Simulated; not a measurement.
# Sn2SbS2I3 (Cmcm): converging the G0W0 gap

Wanted: a G0W0 gap for Sn2SbS2I3 (Cmcm) that is converged in bands and cutoff, or an estimate of the limit.

Main program and level: unnamed code; G0W0 on LDA, plane waves, PAW.

**1. Starting point**

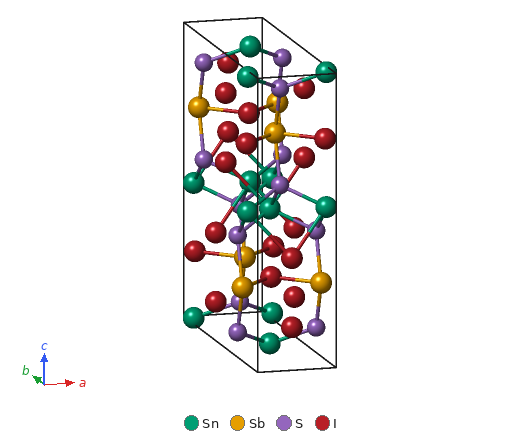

The starting structure, seen slightly off an axis (tin teal, antimony orange, sulfur purple, iodine red). This picture shows the conventional cell, with its axes. Bonds to atoms that aren't drawn are left out. Some periodic images of atoms are drawn too.

The cell and positions are those that the Materials Project relaxed with its own functionals (PBE, PBE+U or r2SCAN), kept fixed. Spin-orbit coupling is left out unless a step names it.

**2. 671 empty bands, screening to 70 eV**

Now the one-shot GW correction: screening in the RPA, then the self-energy of the levels asked for. This step takes hard PAW files.

input.yaml reads:

```yaml
crystal:
  lattice:
    - [2.174357, -7.232554, 0.0]
    - [2.174357, 7.232554, 0.0]
    - [0.0, 0.0, 16.047896]
  atoms:
    - { symbol: Sn, position: [0.866762, 0.133238, 0.479299] }
    - { symbol: Sn, position: [0.133238, 0.866762, 0.979299] }
    - { symbol: Sn, position: [0.133238, 0.866762, 0.520701] }
    - { symbol: Sn, position: [0.866762, 0.133238, 0.020701] }
    - { symbol: Sb, position: [0.795872, 0.204128, 0.75] }
    - { symbol: Sb, position: [0.204128, 0.795872, 0.25] }
    - { symbol: S, position: [0.271246, 0.728754, 0.085388] }
    - { symbol: S, position: [0.271246, 0.728754, 0.414612] }
    - { symbol: S, position: [0.728754, 0.271246, 0.585388] }
    - { symbol: S, position: [0.728754, 0.271246, 0.914612] }
    - { symbol: I, position: [0.567315, 0.432685, 0.132419] }
    - { symbol: I, position: [0.432685, 0.567315, 0.632419] }
    - { symbol: I, position: [0.850178, 0.149822, 0.25] }
    - { symbol: I, position: [0.432685, 0.567315, 0.867581] }
    - { symbol: I, position: [0.567315, 0.432685, 0.367581] }
    - { symbol: I, position: [0.149822, 0.850178, 0.75] }
kpoints:
  mp_grid: { grid: [4, 4, 2] }
hamiltonian:
  xc: lda
  pseudopotentials: { kind: paw, source: dft }
scf:
  occupations: { method: fixed }
gw:
  n_empty_bands: 671
  ecut_chi: 70.0
  qp_bands: [v4, c4]
  qp_kpoints: band_edges
  screening: { model: contour_deformation }
```

Command:

```sh
dft run input.yaml --threads 16 --pin off --max-ram 82944MiB --backend cuda --events-out ev --progress --plain --runs-dir out --devices 1 --max-vram 78GiB
```

Numbers of over 12 decimals in the logs are rounded to 6 here.

Output:

```text
GPUs: using 1 of 1 available (devices: 1).
Engine: dft, aarch64-unknown-linux-gnu
Pseudopotentials: kind: paw
Pseudopotential: Sn, paw, valence charge 22, recommended cutoff 640 eV (normal), Sn.paw
Pseudopotential: Sb, paw, valence charge 21, recommended cutoff 460 eV (normal), Sb.paw
Pseudopotential: S, paw, valence charge 6, recommended cutoff 510 eV (normal), S.paw
Pseudopotential: I, paw, valence charge 17, recommended cutoff 520 eV (normal), I.paw
Functional definition: SPW92
  exchange = slater_x
  correlation = pw_c
[...]
Crystal: 16 atoms, lattice volume = 504.743 Å³
Basis set: ecut = 640 eV, 18479 PW (Γ)
Bands: 154, of which v1, the nominal top of the filled ones, is band 128 counted from 1 (127 counted from 0)
Symmetry: 8 space group operations
Space group: Cmcm (ITA 63), of the structure as read, at distance tolerance 8.0e-5 Å
k-points: 14 of 32
Non-local potential: Sn, projectors of the file, l = 0: 3, l = 1: 3, l = 2: 3, l = 3: 2
Non-local potential: Sb, projectors of the file, l = 0: 2, l = 1: 4, l = 2: 3, l = 3: 2
Non-local potential: S, projectors of the file, l = 0: 2, l = 1: 2, l = 2: 2
Non-local potential: I, projectors of the file, l = 0: 2, l = 1: 2, l = 2: 3, l = 3: 2
PAW form: soft (Blöchl's): semilocal exchange-correlation on the pseudo side does not see the compensation charge
PAW frozen core: Sn, regenerated for the run's functional, and the local potential with it (the file was generated under x = pbe(κ = 0.804, μ = 0.219515), c = pbe(β = 0.066725))
PAW frozen core: Sb, regenerated for the run's functional, and the local potential with it (the file was generated under x = pbe(κ = 0.804, μ = 0.219515), c = pbe(β = 0.066725))
PAW frozen core: S, regenerated for the run's functional, and the local potential with it (the file was generated under x = pbe(κ = 0.804, μ = 0.219515), c = pbe(β = 0.066725))
PAW frozen core: I, regenerated for the run's functional, and the local potential with it (the file was generated under x = pbe(κ = 0.804, μ = 0.219515), c = pbe(β = 0.066725))
PAW one-centre angular grid: Sn, 590 points (default); XC on 64 Gauss nodes
PAW one-centre angular grid: Sb, 590 points (default); XC on 64 Gauss nodes
PAW one-centre angular grid: S, 110 points (default); XC on 64 Gauss nodes
[...]
Initial density: superposition of atomic densities (chi_scale 0.1, normalization cell, long waves kept (reshape's long-wave potential 0.30 eV rms))
Initial wavefunctions: pseudopotential atomic-orbital guess
[...]
Functional: x = slater, c = lda
SCF iter   1: F=—  HF=-104185.418735 eV  |F-HF|=—  |Δ(HF+E_count)|=         —  Δρ=4.65e-2  dr2=4.72e1  ethr=3.10e-3  ⟨swp⟩=5.2  Hψ=6699  notcnv=0  defer=303
preconditioner: auto → Resta (q_TF=auto, 2.436 Å⁻¹)  ε∞=4.2  [insulator: Δε(μ)=0.292 eV  Ē_g=8.801 eV  n_scr=116 (ndim 8)  ℏωp=15.9 eV  f_vac=0.028  ε∞_Penn≈4.2]
SCF iter   2: F=—  HF=-104175.633349 eV  |F-HF|=—  |Δ(HF+E_count)|=    9.79e0  Δρ=1.46e-2  dr2=2.18e0  ethr=3.10e-3  ⟨swp⟩=3.7  Hψ=4973  notcnv=0  defer=306
SCF iter   3: F=—  HF=-104174.938872 eV  |F-HF|=—  |Δ(HF+E_count)|=   6.94e-1  Δρ=7.17e-3  dr2=3.53e-1  ethr=8.51e-4  ⟨swp⟩=2.1  Hψ=2524  notcnv=0  defer=334
SCF iter   4: F=—  HF=-104174.809495 eV  |F-HF|=—  |Δ(HF+E_count)|=   1.29e-1  Δρ=1.75e-3  dr2=2.15e-2  ethr=1.38e-4  ⟨swp⟩=3.0  Hψ=2419  notcnv=0  defer=336
SCF iter   5: F=—  HF=-104174.806059 eV  |F-HF|=—  |Δ(HF+E_count)|=   3.44e-3  Δρ=6.17e-4  dr2=2.61e-3  ethr=8.39e-6  ⟨swp⟩=2.2  Hψ=3435  notcnv=0  defer=336
SCF iter   6: F=—  HF=-104174.805775 eV  |F-HF|=—  |Δ(HF+E_count)|=   2.84e-4  Δρ=1.95e-4  dr2=2.42e-4  ethr=1.02e-6  ⟨swp⟩=2.0  Hψ=2784  notcnv=0  defer=336
[...]
SCF iter   8: F=—  HF=-104174.805786 eV  |F-HF|=—  |Δ(HF+E_count)|=   2.11e-7  Δρ=1.83e-5  dr2=2.96e-6  ethr=8.51e-9  ⟨swp⟩=2.0  Hψ=3598  notcnv=0  defer=294
SCF iter   9: F=—  HF=-104174.805786 eV  |F-HF|=—  |Δ(HF+E_count)|=   2.59e-7  Δρ=4.54e-6  dr2=1.35e-7  ethr=1.16e-9  ⟨swp⟩=2.0  Hψ=3598  notcnv=0  defer=294
[...]
SCF 1 converged in 10 iterations: F = -104174.805786 eV  dr2 = 1.09e-8
[...]
SCF converged after 10 iterations
[...]
4   132      9.0085    -9.9641    -3.4628   -13.9604  0.7354     9.5531     9.5419  root
     5   125      6.5124   -16.2454     1.7091   -14.4784  0.7267     6.4545     6.4546  root
     5   126      6.5124   -16.2454     1.7091   -14.4784  0.7267     6.4545     6.4546  root
     5   127      6.7995   -16.8131     1.7756   -15.0084  0.7297     6.7704     6.7704  root
     5   128      6.7995   -16.8131     1.7756   -15.0084  0.7297     6.7704     6.7704  root
     5   129      8.7524    -9.5162    -3.4194   -13.4666  0.7445     9.2927     9.2834  root
     5   130      8.7524    -9.5162    -3.4194   -13.4666  0.7445     9.2927     9.2834  root
     5   131      8.8790    -9.9809    -3.3411   -13.8459  0.7406     9.4124     9.4028  root
     5   132      8.8790    -9.9809    -3.3411   -13.8459  0.7406     9.4124     9.4028  root
     8   125      6.4198   -16.7758     1.8744   -14.8795  0.7219     6.3979     6.3979  root
     8   126      6.6682   -16.2974     1.4937   -14.8249  0.7279     6.6894     6.6894  root
     8   127      6.7164   -16.9099     1.8926   -14.9652  0.7261     6.6642     6.6643  root
     8   128      6.8857   -16.4325     1.5755   -14.8222  0.7329     6.8508     6.8509  root
     8   129      8.5782    -9.9885    -3.2760   -13.7929  0.7445     9.1154     9.1067  root
     8   130      8.8283   -10.2641    -3.3713   -14.1677  0.7349     9.3709     9.3606  root
     8   131      8.8979   -10.2096    -3.4689   -14.2347  0.7360     9.4669     9.4541  root
     8   132      9.0304   -10.4233    -3.4906   -14.4686  0.7292     9.5984     9.5851  root
     9   125      6.4921   -16.5832     1.9130   -14.6106  0.7210     6.4323     6.4325  root
     9   126      6.4921   -16.5832     1.9130   -14.6106  0.7210     6.4323     6.4325  root
     9   127      6.8605   -16.4777     1.5756   -14.8783  0.7324     6.8366     6.8366  root
     9   128      6.8605   -16.4777     1.5756   -14.8783  0.7324     6.8366     6.8366  root
     9   129      8.7015   -10.1890    -3.2991   -14.0133  0.7396     9.2359     9.2268  root
     9   130      8.7015   -10.1890    -3.2991   -14.0133  0.7396     9.2359     9.2268  root
     9   131      8.9476   -10.2126    -3.4727   -14.2429  0.7354     9.5182     9.5051  root
[...]
13   125      6.7581   -16.7952     1.5867   -15.2034  0.7315     6.7529     6.7529  root
    13   126      6.7581   -16.7952     1.5867   -15.2034  0.7315     6.7529     6.7529  root
    13   127      7.1224   -16.4850     1.4965   -14.9827  0.7334     7.1166     7.1166  root
    13   128      7.1224   -16.4850     1.4965   -14.9827  0.7334     7.1166     7.1166  root
    13   129      7.9689    -9.4366    -3.1336   -13.0880  0.7589     8.4927     8.4867  root
    13   130      7.9689    -9.4366    -3.1336   -13.0880  0.7589     8.4927     8.4867  root
    13   131      8.3921    -9.9871    -3.3097   -13.8237  0.7412     8.9277     8.9190  root
    13   132      8.3921    -9.9871    -3.3097   -13.8237  0.7412     8.9277     8.9190  root
```

Elapsed: 2.6 min, on 1 × NVIDIA GB200 (shared by 2 runs) with 16 threads of Arm Neoverse V2, shared host; peak memory 8 GiB; 5.8 min of CPU time.

Reading the cycles: dr2 is the Hartree energy of the density residual (eV), the measure of convergence; HF is the Harris–Foulkes estimate of the energy, which meets the free energy F at convergence.

This step gave:

- bands summed: 799
- RPA ε∞ on this mesh (eigenvalues): 9.393, 13.11, 13.15
- plane waves in the screening matrix: 647
- q-points in the mesh: 32
- G0W0 gap on the mesh: 1.046 eV
- k of the valence top: -0.5, -0.5, 0
- k of the conduction bottom: -0.5, -0.5, 0
- starting gap on the mesh: 0.5611 eV
- Z at the valence top: 0.7353
- Z at the conduction bottom: 0.7605
- least direct G0W0 gap on the computed points: 1.046 eV

The gap on the mesh goes from 0.56 eV to 1.05 eV, a correction of +0.49 eV. Between the two edge states, bare exchange in place of the xc potential would open the gap by 4.88 eV, and correlation takes back 4.40 eV.

**3. 1506 empty bands, screening to 120 eV**

Another rung: the empty bands reach about as high as the screening cutoff, so the two stay in balance.

Changes to input.yaml since step 2:

```diff
@@ -30,4 +30,4 @@
 gw:
-  n_empty_bands: 671
-  ecut_chi: 70.0
+  n_empty_bands: 1506
+  ecut_chi: 120.0
   qp_bands: [v4, c4]
```

Output:

```text
GPUs: using 1 of 1 available (devices: 1).
[...]
Crystal: 16 atoms, lattice volume = 504.743 Å³
Basis set: ecut = 640 eV, 18479 PW (Γ)
Bands: 154, of which v1, the nominal top of the filled ones, is band 128 counted from 1 (127 counted from 0)
[... 1 set-up line as in the run before ...]
[...]
k-points: 14 of 32
[...]
SCF iter   1: F=—  HF=-104185.418735 eV  |F-HF|=—  |Δ(HF+E_count)|=         —  Δρ=4.65e-2  dr2=4.72e1  ethr=3.10e-3  ⟨swp⟩=5.2  Hψ=6699  notcnv=0  defer=303
[...]
SCF iter   6: F=—  HF=-104174.805775 eV  |F-HF|=—  |Δ(HF+E_count)|=   2.84e-4  Δρ=1.95e-4  dr2=2.42e-4  ethr=1.02e-6  ⟨swp⟩=2.0  Hψ=2784  notcnv=0  defer=336
[...]
SCF iter   8: F=—  HF=-104174.805786 eV  |F-HF|=—  |Δ(HF+E_count)|=   2.11e-7  Δρ=1.83e-5  dr2=2.96e-6  ethr=8.51e-9  ⟨swp⟩=2.0  Hψ=3598  notcnv=0  defer=294
SCF iter   9: F=—  HF=-104174.805786 eV  |F-HF|=—  |Δ(HF+E_count)|=   2.59e-7  Δρ=4.54e-6  dr2=1.35e-7  ethr=1.16e-9  ⟨swp⟩=2.0  Hψ=3598  notcnv=0  defer=294
[...]
SCF 1 converged in 10 iterations: F = -104174.805786 eV  dr2 = 1.09e-8
[...]
SCF converged after 10 iterations
[...]
4   132      9.0085    -9.9641    -3.7062   -13.9604  0.7334     9.3015     9.2985  root
     5   125      6.5124   -16.2454     1.4599   -14.4784  0.7241     6.2021     6.2054  root *
     5   126      6.5124   -16.2454     1.4599   -14.4784  0.7241     6.2021     6.2054  root *
     5   127      6.7995   -16.8131     1.5089   -15.0084  0.7266     6.5012     6.5037  root *
     5   128      6.7995   -16.8131     1.5089   -15.0084  0.7266     6.5012     6.5037  root *
     5   129      8.7524    -9.5162    -3.6464   -13.4666  0.7427     9.0591     9.0564  root *
     5   130      8.7524    -9.5162    -3.6464   -13.4666  0.7427     9.0591     9.0564  root *
     5   131      8.8790    -9.9809    -3.5831   -13.8459  0.7387     9.1632     9.1608  root *
     5   132      8.8790    -9.9809    -3.5831   -13.8459  0.7387     9.1632     9.1608  root *
     8   125      6.4198   -16.7758     1.6210   -14.8795  0.7187     6.1425     6.1445  root
     8   126      6.6682   -16.2974     1.2400   -14.8249  0.7246     6.4337     6.4357  root
     8   127      6.7164   -16.9099     1.6293   -14.9652  0.7231     6.3975     6.4010  root
     8   128      6.8857   -16.4325     1.3102   -14.8222  0.7303     6.5829     6.5856  root
     8   129      8.5782    -9.9885    -3.5149   -13.7929  0.7426     8.8701     8.8677  root
     8   130      8.8283   -10.2641    -3.6173   -14.1677  0.7329     9.1172     9.1146  root
     8   131      8.8979   -10.2096    -3.7158   -14.2347  0.7340     9.2104     9.2072  root
[...]
13   129      7.9689    -9.4366    -3.3520   -13.0880  0.7572     8.2700     8.2683  root
    13   130      7.9689    -9.4366    -3.3520   -13.0880  0.7572     8.2700     8.2683  root
    13   131      8.3921    -9.9871    -3.5458   -13.8237  0.7394     8.6851     8.6829  root
    13   132      8.3921    -9.9871    -3.5458   -13.8237  0.7394     8.6851     8.6829  root
```

Run time: 5.1 min. Hardware: 1 × NVIDIA GB200 (shared by 2 runs) with 16 threads; peak memory 15 GiB; 11 min of CPU time.

This step gave:

```yaml
bands_summed: 1634
rpa_eps_infinity_on_this_mesh_eigenvalues: 9.374, 13.08, 13.11
plane_waves_in_the_screening_matrix: 1511
q_points_in_the_mesh: 32
g0w0_gap_on_the_mesh: 1.106 eV
k_of_the_valence_top: -0.5, -0.5, 0
k_of_the_conduction_bottom: -0.5, -0.5, 0
starting_gap_on_the_mesh: 0.5611 eV
z_at_the_valence_top: 0.7323
z_at_the_conduction_bottom: 0.7586
least_direct_g0w0_gap_on_the_computed_points: 1.106 eV
```

Against the run with 4×4×2 mesh, 671 empty bands, screening to 70 eV, hard PAW files, the gap moves by +0.06 eV.

**4. Changing the k mesh: 6×6×2 mesh, 671 empty bands, screening to 70 eV, hard PAW files**

A second mesh at equal bands and cutoff isolates the sampling error. Bands and cutoff differ from the step before, so it is read against an earlier run that matches them.

Changes to input.yaml since step 3:

```diff
@@ -23,3 +23,3 @@
 kpoints:
-  mp_grid: { grid: [4, 4, 2] }
+  mp_grid: { grid: [6, 6, 2] }
 hamiltonian:
@@ -30,4 +30,4 @@
 gw:
-  n_empty_bands: 1506
-  ecut_chi: 120.0
+  n_empty_bands: 671
+  ecut_chi: 70.0
   qp_bands: [v4, c4]
```

Output:

```text
GPUs: using 1 of 1 available (devices: 1).
[...]
concurrent solve slots: 13 of 16 are kept, ahead of what memory takes: no pass of the eigensolver takes more rounds on 13
[...]
Crystal: 16 atoms, lattice volume = 504.743 Å³
Basis set: ecut = 640 eV, 18479 PW (Γ)
Bands: 154, of which v1, the nominal top of the filled ones, is band 128 counted from 1 (127 counted from 0)
[... 1 set-up line as in the run before ...]
[...]
k-points: 26 of 72
[...]
17   130      8.3584   -10.4708    -3.0721   -14.0664  0.7493     8.8893     8.8820  root
    17   131      8.5883   -10.3871    -3.3041   -14.2256  0.7362     9.1327     9.1227  root
[...]
25   129      7.9692    -9.4715    -3.0949   -13.0873  0.7612     8.4956     8.4901  root
    25   130      7.9692    -9.4715    -3.0949   -13.0873  0.7612     8.4956     8.4901  root
    25   131      8.3929   -10.0465    -3.2520   -13.8230  0.7421     8.9256     8.9175  root
    25   132      8.3929   -10.0465    -3.2520   -13.8230  0.7421     8.9256     8.9175  root
[key lines of the parts left out:]
SCF converged after 10 iterations
```

Run time: 8.3 min. Hardware: 1 × NVIDIA GB200 (shared by 2 runs) with 16 threads; peak memory 11 GiB.

Numbers from this step:

| Item | Value |
| --- | --- |
| bands summed | 799 |
| RPA ε∞ on this mesh (eigenvalues) | 9.012, 13.04, 13.07 |
| plane waves in the screening matrix | 647 |
| G0W0 gap on the mesh | 1.051 eV |
| k of the valence top | -0.5, -0.5, 0 |
| k of the conduction bottom | -0.5, -0.5, 0 |
| starting gap on the mesh | 0.5612 eV |
| least direct G0W0 gap on the computed points | 1.051 eV |

Against the run with 4×4×2 mesh, 671 empty bands, screening to 70 eV, hard PAW files, the gap moves by +0.005 eV.

**5. Convergence and cost**

Times are wall times on 1 × NVIDIA GB200 (shared by 2 runs) with 16 threads of Arm Neoverse V2, shared host, good to a factor of about two.

| mesh | files | frequency | bands summed | cutoff (eV) | start (eV) | G0W0 (eV) | time | host memory (GiB) |
| --- | --- | --- | --- | --- | --- | --- | --- | --- |
| 4×4×2 | hard PAW | contour deformation | 799 | 70 | 0.561 | 1.046 | 2.6 min | 8.0 |
| 4×4×2 | hard PAW | contour deformation | 1634 | 120 | 0.561 | 1.106 | 5.1 min | 15 |
| 6×6×2 | hard PAW | contour deformation | 799 | 70 | 0.561 | 1.051 | 8.3 min | 11 |

How the two edges are built up, in eV (the quasiparticle level is the starting level plus Σx plus Σc less Vxc):

| run | edge | start | Σx | Σc | Vxc | Z | QP |
| --- | --- | --- | --- | --- | --- | --- | --- |
| 799 bands | valence top | 7.26 | -16.53 | 1.42 | -15.12 | 0.74 | 7.27 |
| 799 bands | conduction bottom | 7.82 | -9.45 | -2.98 | -12.92 | 0.76 | 8.32 |
| 1634 bands | valence top | 7.26 | -16.53 | 1.15 | -15.12 | 0.73 | 7.00 |
| 1634 bands | conduction bottom | 7.82 | -9.45 | -3.19 | -12.92 | 0.76 | 8.10 |

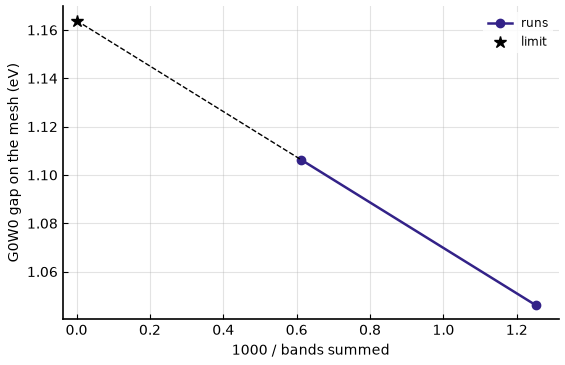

The gap against one over the number of bands; the dashed line carries the two highest rungs to the limit.

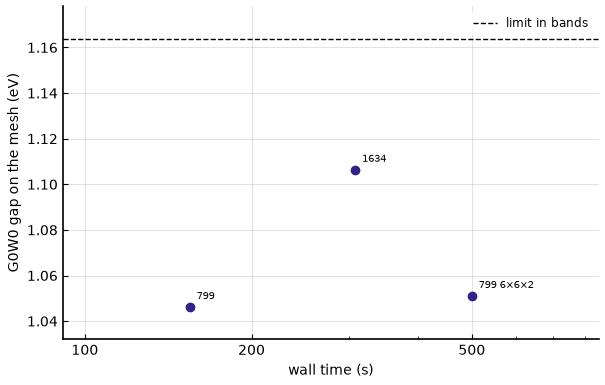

Result against wall time.

**6. Results**

```
799 bands, 70 eV                    : 1.046 eV
1634 bands, 120 eV                  : 1.106 eV
estimated limit in bands and cutoff : 1.16 eV
mesh and start                      : 4×4×2, LDA
```

What this shows: A line in one over the bands through the two rungs gives 1.16 eV, +0.06 eV from the top rung; with two points alone it is an unchecked estimate. The rungs stand 0.12 eV (799 bands) and 0.06 eV (1634 bands) from it. From 799 to 1634 bands the gap moves by +0.06 eV. Σc changes by −0.27 eV at the valence top and −0.21 eV at the conduction bottom, so the levels themselves move more than the gap between them. On the 6×6×2 mesh in place of 4×4×2 the gap differs by +0.005 eV, of which +0.0001 eV is already in the start. Gaps are over the mesh's points; an edge off the mesh would be missed. The many-body steps are scalar-relativistic: spin-orbit coupling is not in them.

[Paths, hosts, dates, memory and timing lines, banners, echoed tables and standing remarks are left out of the program output.]

[Logs are printed without paths, hosts, clocks, repeated set-up lines and the standing remarks that a program may print on its own settings, such as how far it seeks lower states.]

[Runs of the session that timed out or met a known fault of the program may be left out.]

[Cells called generated may have been cut or substituted from an entry of the Crystallography Open Database or the Materials Project.]

[Hosts, paths, dates, database ids (printed as entryN), source tags and the programs' standing remarks are cut or masked in the printed files.]
